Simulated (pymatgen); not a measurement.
# Simulated X-ray powder pattern of BaRh₂As₂

BaRh₂As₂ in the tetragonal space group I4/mmm, a = 4.061 Å and c = 13.060 Å (computed by DFT). What is shown is a simulation from the crystal structure: Co Kα radiation (1.7903 Å), from 0° to 85°, kinematic theory, B factors of 0.8 to 1.2 Å². Lines under 0.5 % of the strongest are left out.

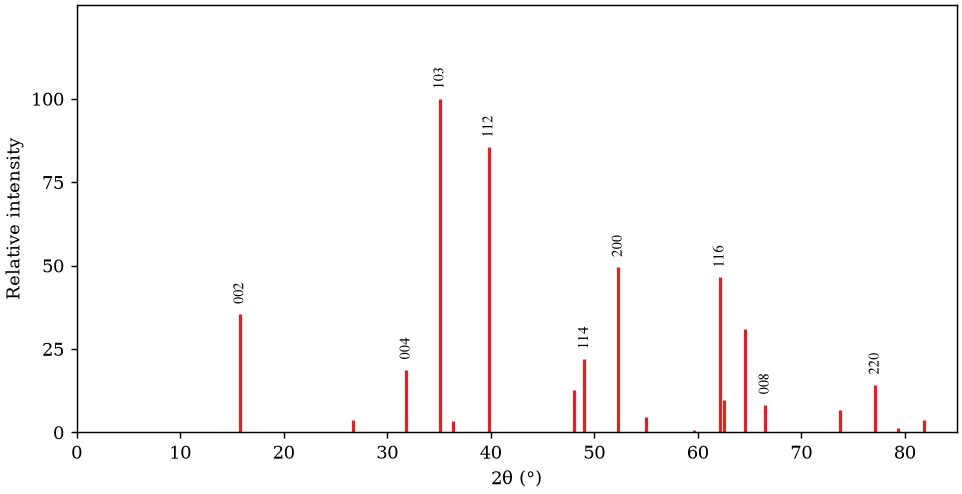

The highest line, (103), stands at 2θ = 35.09° (d = 2.970 Å). The next strongest, (112) at 39.82°, reaches 85 % of it. For every line h + k + l is even: the cell is body-centred, and the other reflections cancel. The lines (002), (004) and (008) are orders of reflection by the same planes, stacked along the long c axis.

The nine strongest lines:

| 2θ (°) | d (Å) | hkl | planes | relative intensity |
| --- | --- | --- | --- | --- |
| 15.76 | 6.530 | 002 | 2 | 35 |
| 31.82 | 3.265 | 004 | 2 | 19 |
| 35.09 | 2.970 | 103 | 8 | 100 |
| 39.82 | 2.629 | 112 | 8 | 85 |
| 49.05 | 2.156 | 114 | 8 | 22 |
| 52.31 | 2.031 | 200 | 4 | 50 |
| 62.13 | 1.735 | 116 | 8 | 46 |
| 64.56 | 1.676 | 213 | 16 | 31 |
| 77.13 | 1.436 | 220 | 4 | 14 |

Run time: 1.9 s on 1 thread of Intel Xeon Platinum 8259CL at 2.50GHz (Skylake/Cascade Lake), shared host (pymatgen, X-ray powder pattern, BaAs2Rh2).
